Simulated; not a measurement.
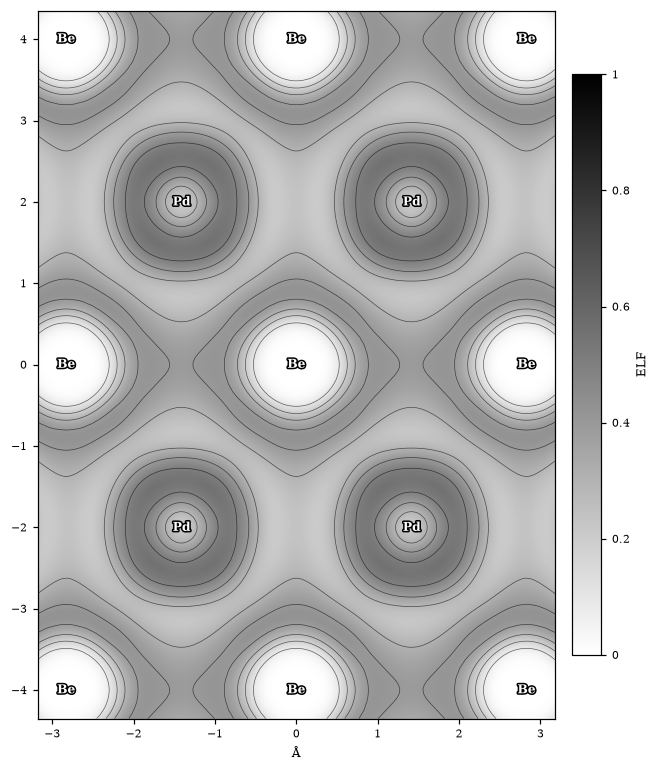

BePd. Electron localisation function on the (011) plane of the conventional cell.

Space group Pm-3m; computed pressure about −3 GPa in this cell.

All numbers below come from DFT PBE0, scalar-relativistic, plane waves, PAW.

Core electrons are frozen (PAW), and the valence fields are smoothed inside the atomic spheres.

```
Be Pd
1.0
     2.82876    0.00000    0.00000
     0.00000    2.82876    0.00000
     0.00000    0.00000    2.82876
Be Pd
1 1
Direct
  0.00000 0.00000 0.00000
  0.50000 0.50000 0.50000
```

**What does the map show?**

- Atoms in the plane: Be and Pd.
- Be–Pd (2.45 Å): the ELF is about 0.30 at the midpoint; no shared electron pair shows on this line.
- The features right at Pd lie inside the PAW spheres, where the map follows smoothed inner orbitals and isn't to be read closely.

**Metal or insulator at this level of theory?**

It is metallic or semimetallic at this level of theory: no gap opens.

Timing: the PBE0 single point behind this (2 atoms in its input) took 77 s on 2 threads of Intel Xeon Platinum 8488C (Sapphire Rapids). The host was shared, so the time is rough. The program was a development build.
